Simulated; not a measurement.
# CH10HfN2OSi: single points with varied inputs

How do the results and run time of CH10HfN2OSi respond when the settings are drawn wide?

Program: an electronic-structure code, Gaussian basis. Level of theory: the settings change from run to run. These are calculated values, not measurements.

## Step 1: The molecule

The geometry comes from an earlier relaxation with PBE0-D4 in a triple-zeta def2 set; it is a stationary point, not always the lowest conformer. Hf takes a core potential in def2 sets; no spin-orbit term is included.

SMILES `[CH3][Hf]([NH2])([NH2])[O][SiH3]`, 16 atoms, charge 0, spin multiplicity 1.

Atoms are counted from 1 here; the program's logs count them from 0.

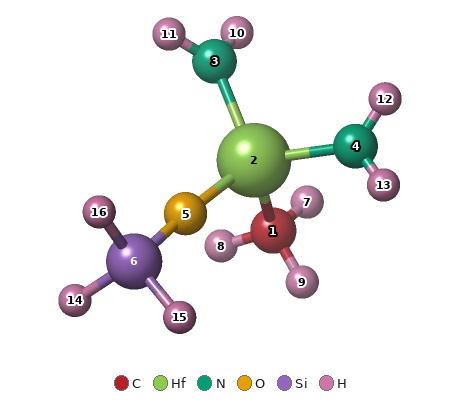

The geometry (carbon red, hafnium green, nitrogen teal, oxygen amber, silicon purple, hydrogen pink); atoms are numbered from 1 in the order of the file.

## Step 2: wPBEh/def2-TZVPP

This run has charge +1, multiplicity 2, a point charge of -1.00 e beside it, high accuracy.

File in.yaml:

```yaml
crystal:
  periodic: [false, false, false]
  atoms:
    - {symbol: C, position_ang: [-0.550092, -1.761147, 1.316015]}
    - {symbol: Hf, position_ang: [0.534149, -0.295909, 0.022827]}
    - {symbol: N, position_ang: [1.420537, -1.350739, -1.473837]}
    - {symbol: N, position_ang: [1.958255, 0.528432, 1.223692]}
    - {symbol: O, position_ang: [-0.777923, 1.006722, -0.603877]}
    - {symbol: Si, position_ang: [-1.849633, 2.162880, -1.015947]}
    - {symbol: H, position_ang: [0.102042, -2.584488, 1.630511]}
    - {symbol: H, position_ang: [-1.404128, -2.204259, 0.790023]}
    - {symbol: H, position_ang: [-0.934990, -1.295704, 2.230999]}
    - {symbol: H, position_ang: [1.951100, -2.199103, -1.323305]}
    - {symbol: H, position_ang: [1.373174, -1.179770, -2.468331]}
    - {symbol: H, position_ang: [2.955106, 0.377693, 1.160827]}
    - {symbol: H, position_ang: [1.786174, 1.208580, 1.951685]}
    - {symbol: H, position_ang: [-3.161579, 1.550780, -1.358041]}
    - {symbol: H, position_ang: [-2.046171, 3.112876, 0.112999]}
    - {symbol: H, position_ang: [-1.356010, 2.923146, -2.196261]}
basis:
  gaussian: {orbitals: def2-TZVPP, point_charges: [{charge: -1.00, position_ang: [7.774, 0.833, -0.256]}]}
total_charge: 1
magnetization: {spin_polarized: true, initial_magnetization: 1}
hamiltonian: {xc: {name: wPBEh}}
accuracy: high
output: {forces: true}
```

The run is started by

```bash
$ dft run in.yaml --threads 2 --pin off --events-out ev --progress --plain --max-ram 22528MiB --backend cuda --devices 0, --max-vram 18GiB
```

Standard output (excerpt; [...] marks lines left out):

```text
Functional definition: wPBEh
  name "wPBEh"
  cite "Heyd, Scuseria & Ernzerhof, J. Chem. Phys. 118, 8207 (2003) doi:10.1063/1.1564060"
  cite "Krukau, Vydrov, Izmaylov & Scuseria, J. Chem. Phys. 125, 224106 (2006) doi:10.1063/1.2404663"
  cite "Heyd & Scuseria, J. Chem. Phys. 120, 7274 (2004) doi:10.1063/1.1668634"
  cite "Ernzerhof & Perdew, J. Chem. Phys. 109, 3313 (1998) doi:10.1063/1.476928"
  cite "Perdew, Burke & Ernzerhof, Phys. Rev. Lett. 77, 3865 (1996) doi:10.1103/PhysRevLett.77.3865"
  parent pbe
[...]
6494 factors; integrals over basis functions are off by at most 2.1e-5 eV
156 factors; integrals over basis functions are off by at most 3.6e-8 eV
[...]
mean field -15403.21203493 eV, -566.0576016116 hartree, gradient 3.1e-8 eV, S^2 0.769354; 8 other end points of the search recorded, 0 dependent functions left out
[...]
reference -15403.21204066 eV, -566.0576018220 hartree; 32, 31 occupied and 330, 331 virtual orbitals, 6494 factors
Total energy: -15403.21204066 eV, -566.0576018220 hartree
Atom 0 at    -0.550092    -1.761147     1.316015 Å, force    -0.873484    -0.627561     0.339236 eV/Å
Atom 1 at     0.534149    -0.295909     0.022827 Å, force    -1.210566     0.043235    -0.856065 eV/Å
Atom 2 at     1.420537    -1.350739    -1.473837 Å, force    -0.405565    -0.021855     0.162488 eV/Å
Atom 3 at     1.958255     0.528432     1.223692 Å, force     0.487136     0.286818     0.634694 eV/Å
Atom 4 at    -0.777923     1.006722    -0.603877 Å, force     1.315467    -1.309912     0.622353 eV/Å
Atom 5 at    -1.849633     2.162880    -1.015947 Å, force    -0.820893     0.917379    -0.444144 eV/Å
Atom 6 at     0.102042    -2.584488     1.630511 Å, force     0.409379     0.157782    -0.283217 eV/Å
Atom 7 at    -1.404128    -2.204259     0.790023 Å, force     0.096682     0.157818    -0.118960 eV/Å
Atom 8 at    -0.934990    -1.295704     2.230999 Å, force     0.101745     0.362864    -0.147433 eV/Å
Atom 9 at     1.951100    -2.199103    -1.323305 Å, force     0.261870    -0.026063    -0.021742 eV/Å
Atom 10 at     1.373174    -1.179770    -2.468331 Å, force     0.062240     0.052523    -0.139963 eV/Å
Atom 11 at     2.955106     0.377693     1.160827 Å, force     0.522793     0.200303    -0.193022 eV/Å
Atom 12 at     1.786174     1.208580     1.951685 Å, force     0.072635     0.195909     0.223695 eV/Å
Atom 13 at    -3.161579     1.550780    -1.358041 Å, force     0.130728    -0.080997     0.060731 eV/Å
Atom 14 at    -2.046171     3.112876     0.112999 Å, force     0.102305    -0.134665     0.020190 eV/Å
Atom 15 at    -1.356010     2.923146    -2.196261 Å, force     0.062664    -0.120890     0.092998 eV/Å
Dipole moment:     1.070380    -0.358394     0.395384 e Å
```

Run time: 30 s. Hardware: 1 × H100 (card shared with other runs) with 2 threads of AMD EPYC 7R13, shared host; peak host memory 1.7 GiB.

Largest force 1.958 eV/Å, ⟨S²⟩ 0.769.

## Step 3: revPBE/def2-SVPD

Options: finite nuclei, D4 dispersion, high accuracy.

Edit in.yaml of step 2 so:

```diff
@@ -20,7 +20,4 @@
 basis:
-  gaussian: {orbitals: def2-TZVPP, point_charges: [{charge: -1.00, position_ang: [7.774, 0.833, -0.256]}]}
-total_charge: 1
-magnetization: {spin_polarized: true, initial_magnetization: 1}
-hamiltonian: {xc: {name: wPBEh}}
+  gaussian: {orbitals: def2-SVPD, nuclear_model: gaussian}
+hamiltonian: {xc: {name: revPBE}, dispersion: d4}
 accuracy: high
-output: {forces: true}
```

The run is started by

```bash
$ dft run in.yaml --threads 2 --pin off --events-out ev --progress --plain --max-ram 22528MiB --backend cpu
```

Standard output:

```text
Functional definition: revPBE
  name "revPBE"
  cite "Zhang & Yang, Phys. Rev. Lett. 80, 890 (1998) doi:10.1103/PhysRevLett.80.890"
  cite "Perdew, Burke & Ernzerhof, Phys. Rev. Lett. 77, 3865 (1996) doi:10.1103/PhysRevLett.77.3865"
  parameter kappa = 1.245
  parameter beta = 0.06672455060314922
  exchange = pbe_x(kappa = kappa, mu = beta*pi^2/3)
  correlation = pbe_c(beta = beta)
4594 factors; integrals over basis functions are off by at most 3.7e-9 eV
mean field evaluation 1: about -15377.0434 eV, gradient 1.2e2 eV
mean field evaluation 2: about -15229.4185 eV, gradient 2.6e2 eV
mean field evaluation 4: about -15405.6789 eV, gradient 2.8e1 eV
mean field evaluation 8: about -15407.3729 eV, gradient 3.0e-1 eV
mean field evaluation 16: about -15407.3684 eV, gradient 6.1e-4 eV
mean field -15407.36841372 eV, -566.2103457148 hartree, gradient 1.3e-8 eV, S^2 0.000000; 0 other end points of the search recorded, 0 dependent functions left out
reference -15407.36842395 eV, -566.2103460907 hartree; 32, 32 occupied and 190, 190 virtual orbitals, 4594 factors
Total energy: -15408.19202558 eV, -566.2406128923 hartree
```

It took 21 s on 2 threads of AMD EPYC 7R13, shared host; peak memory 1.6 GiB.

## Step 4: wB97X-V/def2-TZVP

This run has unrestricted orbitals, atoms shaken by 0.03 Å, a grid of angular degree 11, high accuracy, the search for lower states set to light.

File in.yaml:

```yaml
crystal:
  periodic: [false, false, false]
  atoms:
    - {symbol: C, position_ang: [-0.504798, -1.776503, 1.311459]}
    - {symbol: Hf, position_ang: [0.469053, -0.326316, -0.058461]}
    - {symbol: N, position_ang: [1.368403, -1.308943, -1.471025]}
    - {symbol: N, position_ang: [1.934021, 0.499651, 1.191344]}
    - {symbol: O, position_ang: [-0.786870, 1.023870, -0.599828]}
    - {symbol: Si, position_ang: [-1.844247, 2.178673, -0.998518]}
    - {symbol: H, position_ang: [0.169593, -2.620240, 1.601572]}
    - {symbol: H, position_ang: [-1.403478, -2.223894, 0.760111]}
    - {symbol: H, position_ang: [-0.894786, -1.265999, 2.242705]}
    - {symbol: H, position_ang: [1.949984, -2.212044, -1.340889]}
    - {symbol: H, position_ang: [1.334116, -1.173755, -2.414884]}
    - {symbol: H, position_ang: [3.000016, 0.370165, 1.197920]}
    - {symbol: H, position_ang: [1.818987, 1.243178, 1.950634]}
    - {symbol: H, position_ang: [-3.171332, 1.594412, -1.371384]}
    - {symbol: H, position_ang: [-2.068536, 3.081002, 0.127189]}
    - {symbol: H, position_ang: [-1.387240, 2.909612, -2.234873]}
basis:
  gaussian: {orbitals: def2-TZVP, final_grid: {core_spheres: 5, valence_spheres: 4, degree: 11}}
magnetization: {spin_polarized: true, initial_magnetization: 0}
hamiltonian: {xc: {name: wB97X-V}}
accuracy: high
scf: {lower_state_search: light}
output: {forces: true}
```

The command is unchanged.

Standard output (excerpt; [...] marks lines left out):

```text
Functional definition: wB97X-V
  name "wB97X-V"
  cite "Mardirossian & Head-Gordon, Phys. Chem. Chem. Phys. 16, 9904 (2014) doi:10.1039/C3CP54374A"
  cite "Becke, J. Chem. Phys. 107, 8554 (1997) doi:10.1063/1.475007"
  cite "Vydrov & Van Voorhis, J. Chem. Phys. 133, 244103 (2010) doi:10.1063/1.3521275"
[...]
      + integral(e_c_pw_opposite_spin*poly(b97_u_opposite, cos0, cos1)) + vv10(b, c)
4940 factors; integrals over basis functions are off by at most 1.2e-6 eV
702 factors; integrals over basis functions are off by at most 1.1e-7 eV
[...]
mean field -15415.19870449 eV, -566.4981035930 hartree, gradient 7.1e-8 eV, S^2 0.000000; 0 other end points of the search recorded, 0 dependent functions left out
[...]
reference -15415.19870405 eV, -566.4981035770 hartree; 32, 32 occupied and 229, 229 virtual orbitals, 4940 factors
Total energy: -15415.19870405 eV, -566.4981035770 hartree
[...]
Atom 6 at     0.169593    -2.620240     1.601572 Å, force    -0.487921     0.540021    -0.048247 eV/Å
Atom 7 at    -1.403478    -2.223894     0.760111 Å, force     0.970238     0.398737     0.801003 eV/Å
Atom 8 at    -0.894786    -1.265999     2.242705 Å, force     0.389366    -0.602764    -0.826183 eV/Å
Atom 9 at     1.949984    -2.212044    -1.340889 Å, force    -1.317690     2.026568    -0.064349 eV/Å
Atom 10 at     1.334116    -1.173755    -2.414884 Å, force    -0.093817     0.560175    -3.199821 eV/Å
Atom 11 at     3.000016     0.370165     1.197920 Å, force    -2.259739     0.022561    -0.340222 eV/Å
Atom 12 at     1.818987     1.243178     1.950634 Å, force    -0.233104    -1.403717    -1.527098 eV/Å
Atom 13 at    -3.171332     1.594412    -1.371384 Å, force     0.156505    -0.036385     0.123228 eV/Å
Atom 14 at    -2.068536     3.081002     0.127189 Å, force     0.050824     0.364587     0.301671 eV/Å
Atom 15 at    -1.387240     2.909612    -2.234873 Å, force     0.021433    -0.052011     0.416922 eV/Å
Dipole moment:     0.326233    -0.092472    -0.251807 e Å
```

It took 90 s on 2 threads of AMD EPYC 7R13, shared host; peak memory 2.9 GiB.

Largest force 4.653 eV/Å, dipole 2.03 D, ⟨S²⟩ 0.000.

## Step 5: SVWN5/def2-TZVP

This run has density fitting with def2-universal-jkfit.

File in.yaml:

```yaml
crystal:
  periodic: [false, false, false]
  atoms:
    - {symbol: C, position_ang: [-0.550092, -1.761147, 1.316015]}
    - {symbol: Hf, position_ang: [0.534149, -0.295909, 0.022827]}
    - {symbol: N, position_ang: [1.420537, -1.350739, -1.473837]}
    - {symbol: N, position_ang: [1.958255, 0.528432, 1.223692]}
    - {symbol: O, position_ang: [-0.777923, 1.006722, -0.603877]}
    - {symbol: Si, position_ang: [-1.849633, 2.162880, -1.015947]}
    - {symbol: H, position_ang: [0.102042, -2.584488, 1.630511]}
    - {symbol: H, position_ang: [-1.404128, -2.204259, 0.790023]}
    - {symbol: H, position_ang: [-0.934990, -1.295704, 2.230999]}
    - {symbol: H, position_ang: [1.951100, -2.199103, -1.323305]}
    - {symbol: H, position_ang: [1.373174, -1.179770, -2.468331]}
    - {symbol: H, position_ang: [2.955106, 0.377693, 1.160827]}
    - {symbol: H, position_ang: [1.786174, 1.208580, 1.951685]}
    - {symbol: H, position_ang: [-3.161579, 1.550780, -1.358041]}
    - {symbol: H, position_ang: [-2.046171, 3.112876, 0.112999]}
    - {symbol: H, position_ang: [-1.356010, 2.923146, -2.196261]}
basis:
  gaussian: {orbitals: def2-TZVP, fitting: {mean_field: def2-universal-jkfit}}
hamiltonian: {xc: {name: SVWN5}}
output: {forces: true}
```

Launched as before.

Standard output (excerpt; [...] marks lines left out):

```text
Functional definition: SVWN5
  name "SVWN5"
  cite "Dirac, Proc. Camb. Phil. Soc. 26, 376 (1930) doi:10.1017/S0305004100016108"
  cite "Slater, Phys. Rev. 81, 385 (1951) doi:10.1103/PhysRev.81.385"
  cite "Vosko, Wilk & Nusair, Can. J. Phys. 58, 1200 (1980) doi:10.1139/p80-159"
[...]
841 factors; integrals over basis functions are off by at most 8.7e-1 eV
[...]
mean field -15334.60928497 eV, -563.5364970512 hartree, gradient 8.5e-5 eV, S^2 0.000000; 0 other end points of the search recorded, 0 dependent functions left out
[...]
reference -15334.60933875 eV, -563.5364990276 hartree; 32, 32 occupied and 229, 229 virtual orbitals, 841 factors
Total energy: -15334.60933875 eV, -563.5364990276 hartree
Atom 0 at    -0.550092    -1.761147     1.316015 Å, force     0.233803     0.298273    -0.262111 eV/Å
[...]
Atom 6 at     0.102042    -2.584488     1.630511 Å, force     0.176039    -0.182893     0.068524 eV/Å
Atom 7 at    -1.404128    -2.204259     0.790023 Å, force    -0.194831    -0.086362    -0.154774 eV/Å
Atom 8 at    -0.934990    -1.295704     2.230999 Å, force    -0.074834     0.130709     0.213516 eV/Å
Atom 9 at     1.951100    -2.199103    -1.323305 Å, force     0.240488    -0.403956     0.128674 eV/Å
Atom 10 at     1.373174    -1.179770    -2.468331 Å, force    -0.049802     0.124706    -0.467215 eV/Å
Atom 11 at     2.955106     0.377693     1.160827 Å, force     0.469583    -0.104626    -0.065854 eV/Å
Atom 12 at     1.786174     1.208580     1.951685 Å, force    -0.135671     0.322429     0.333266 eV/Å
Atom 13 at    -3.161579     1.550780    -1.358041 Å, force    -0.138374    -0.076707    -0.035567 eV/Å
Atom 14 at    -2.046171     3.112876     0.112999 Å, force    -0.015620     0.098348     0.125792 eV/Å
Atom 15 at    -1.356010     2.923146    -2.196261 Å, force     0.062479     0.074722    -0.127283 eV/Å
Dipole moment:     0.367095    -0.034277    -0.092664 e Å
```

It took 2.8 s on 2 threads of AMD EPYC 7R13, shared host.

Largest force 0.719 eV/Å, dipole 1.83 D.

## Step 6: BLYP/def2-mTZVP

Options: coordinates scaled by 0.96.

File in.yaml:

```yaml
crystal:
  periodic: [false, false, false]
  atoms:
    - {symbol: C, position_ang: [-0.528089, -1.690701, 1.263375]}
    - {symbol: Hf, position_ang: [0.512783, -0.284073, 0.021914]}
    - {symbol: N, position_ang: [1.363715, -1.296710, -1.414884]}
    - {symbol: N, position_ang: [1.879925, 0.507294, 1.174745]}
    - {symbol: O, position_ang: [-0.746806, 0.966453, -0.579722]}
    - {symbol: Si, position_ang: [-1.775647, 2.076365, -0.975309]}
    - {symbol: H, position_ang: [0.097960, -2.481109, 1.565290]}
    - {symbol: H, position_ang: [-1.347963, -2.116089, 0.758422]}
    - {symbol: H, position_ang: [-0.897591, -1.243876, 2.141759]}
    - {symbol: H, position_ang: [1.873056, -2.111139, -1.270373]}
    - {symbol: H, position_ang: [1.318247, -1.132579, -2.369598]}
    - {symbol: H, position_ang: [2.836902, 0.362585, 1.114394]}
    - {symbol: H, position_ang: [1.714727, 1.160237, 1.873618]}
    - {symbol: H, position_ang: [-3.035116, 1.488749, -1.303719]}
    - {symbol: H, position_ang: [-1.964324, 2.988361, 0.108479]}
    - {symbol: H, position_ang: [-1.301770, 2.806220, -2.108410]}
basis:
  gaussian: {orbitals: def2-mTZVP}
hamiltonian: {xc: {name: BLYP}}
output: {forces: true}
```

Same command.

Standard output (excerpt; [...] marks lines left out):

```text
Functional definition: BLYP
  name "BLYP"
  cite "Becke, Phys. Rev. A 38, 3098 (1988) doi:10.1103/PhysRevA.38.3098"
  cite "Lee, Yang & Parr, Phys. Rev. B 37, 785 (1988) doi:10.1103/PhysRevB.37.785"
[...]
1594 factors; their error is unknown
[...]
mean field -15414.33397388 eV, -566.4663253293 hartree, gradient 3.7e-5 eV, S^2 0.000000; 0 other end points of the search recorded, 0 dependent functions left out
[...]
reference -15414.33444342 eV, -566.4663425844 hartree; 32, 32 occupied and 137, 137 virtual orbitals, 1594 factors
Total energy: -15414.33444342 eV, -566.4663425844 hartree
Atom 0 at    -0.528089    -1.690701     1.263375 Å, force     0.066371     0.108842    -0.080164 eV/Å
Atom 1 at     0.512783    -0.284073     0.021914 Å, force    -0.074727    -0.730489     0.367967 eV/Å
Atom 2 at     1.363715    -1.296710    -1.414884 Å, force     0.050424     0.191543    -0.013442 eV/Å
[...]
Atom 6 at     0.097960    -2.481109     1.565290 Å, force     1.035183    -1.374395     0.550169 eV/Å
Atom 7 at    -1.347963    -2.116089     0.758422 Å, force    -1.414652    -0.751548    -0.831939 eV/Å
Atom 8 at    -0.897591    -1.243876     2.141759 Å, force    -0.650456     0.714498     1.527364 eV/Å
Atom 9 at     1.873056    -2.111139    -1.270373 Å, force     1.362785    -2.181226     0.393799 eV/Å
Atom 10 at     1.318247    -1.132579    -2.369598 Å, force    -0.112049     0.442999    -2.577887 eV/Å
Atom 11 at     2.836902     0.362585     1.114394 Å, force     2.577526    -0.380015    -0.154676 eV/Å
Atom 12 at     1.714727     1.160237     1.873618 Å, force    -0.443748     1.755780     1.876960 eV/Å
Atom 13 at    -3.035116     1.488749    -1.303719 Å, force    -1.221581    -0.486780    -0.325956 eV/Å
Atom 14 at    -1.964324     2.988361     0.108479 Å, force    -0.226731     0.901866     0.984308 eV/Å
Atom 15 at    -1.301770     2.806220    -2.108410 Å, force     0.386435     0.731642    -1.070423 eV/Å
Dipole moment:     0.386493    -0.038025    -0.101762 e Å
```

Wall time 3.8 s (2 threads of AMD EPYC 7R13, shared host).

Largest force 2.618 eV/Å, dipole 1.93 D.

## Step 7: B3LYP/x2c-TZVPPall

Options: finite nuclei, D3(BJ) with three-body dispersion.

File in.yaml:

```yaml
crystal:
  periodic: [false, false, false]
  atoms:
    - {symbol: C, position_ang: [-0.550092, -1.761147, 1.316015]}
    - {symbol: Hf, position_ang: [0.534149, -0.295909, 0.022827]}
    - {symbol: N, position_ang: [1.420537, -1.350739, -1.473837]}
    - {symbol: N, position_ang: [1.958255, 0.528432, 1.223692]}
    - {symbol: O, position_ang: [-0.777923, 1.006722, -0.603877]}
    - {symbol: Si, position_ang: [-1.849633, 2.162880, -1.015947]}
    - {symbol: H, position_ang: [0.102042, -2.584488, 1.630511]}
    - {symbol: H, position_ang: [-1.404128, -2.204259, 0.790023]}
    - {symbol: H, position_ang: [-0.934990, -1.295704, 2.230999]}
    - {symbol: H, position_ang: [1.951100, -2.199103, -1.323305]}
    - {symbol: H, position_ang: [1.373174, -1.179770, -2.468331]}
    - {symbol: H, position_ang: [2.955106, 0.377693, 1.160827]}
    - {symbol: H, position_ang: [1.786174, 1.208580, 1.951685]}
    - {symbol: H, position_ang: [-3.161579, 1.550780, -1.358041]}
    - {symbol: H, position_ang: [-2.046171, 3.112876, 0.112999]}
    - {symbol: H, position_ang: [-1.356010, 2.923146, -2.196261]}
basis:
  gaussian: {orbitals: x2c-TZVPPall, nuclear_model: gaussian}
hamiltonian: {xc: {name: B3LYP}, dispersion: d3bjatm}
output: {forces: true}
```

The run is started by

```bash
$ dft run in.yaml --threads 2 --pin off --events-out ev --progress --plain --max-ram 22528MiB --backend cuda --devices 0, --max-vram 18GiB
```

Standard output (excerpt; [...] marks lines left out):

```text
Functional definition: B3LYP
  name "B3LYP"
  cite "Stephens, Devlin, Chabalowski & Frisch, J. Phys. Chem. 98, 11623 (1994) doi:10.1021/j100096a001"
  cite "Becke, Phys. Rev. A 38, 3098 (1988) doi:10.1103/PhysRevA.38.3098"
  cite "Lee, Yang & Parr, Phys. Rev. B 37, 785 (1988) doi:10.1103/PhysRevB.37.785"
  cite "Vosko, Wilk & Nusair, Can. J. Phys. 58, 1200 (1980) doi:10.1139/p80-159"
[...]
2469 factors; their error is unknown
[...]
mean field -424455.88147858 eV, -15598.4659378078 hartree, gradient 2.8e-5 eV, S^2 0.000000; 0 other end points of the search recorded, 0 dependent functions left out
[...]
reference -424455.88188005 eV, -15598.4659525616 hartree; 62, 62 occupied and 341, 341 virtual orbitals, 2469 factors
Total energy: -424456.47283455 eV, -15598.4876697392 hartree
Relativity: scalar
[...]
Atom 6 at     0.102042    -2.584488     1.630511 Å, force    -0.024700     0.047467    -0.022591 eV/Å
Atom 7 at    -1.404128    -2.204259     0.790023 Å, force     0.047692     0.029091     0.022800 eV/Å
Atom 8 at    -0.934990    -1.295704     2.230999 Å, force     0.023192    -0.013203    -0.051734 eV/Å
Atom 9 at     1.951100    -2.199103    -1.323305 Å, force     0.011623    -0.018121    -0.004598 eV/Å
Atom 10 at     1.373174    -1.179770    -2.468331 Å, force     0.002449    -0.000044    -0.020755 eV/Å
Atom 11 at     2.955106     0.377693     1.160827 Å, force     0.019145     0.003801     0.005357 eV/Å
Atom 12 at     1.786174     1.208580     1.951685 Å, force     0.002059     0.013943     0.015256 eV/Å
Atom 13 at    -3.161579     1.550780    -1.358041 Å, force     0.104505     0.043631     0.027913 eV/Å
Atom 14 at    -2.046171     3.112876     0.112999 Å, force     0.019029    -0.077379    -0.084940 eV/Å
Atom 15 at    -1.356010     2.923146    -2.196261 Å, force    -0.034543    -0.062726     0.092341 eV/Å
Dipole moment:     0.336356    -0.023004    -0.094682 e Å
```

Wall time 5.5 s (1 × H100 (card shared with other runs) with 2 threads of AMD EPYC 7R13, shared host); peak host memory 1.2 GiB.

Largest force 0.310 eV/Å, dipole 1.68 D.

(Continued in part 2 of 2.)
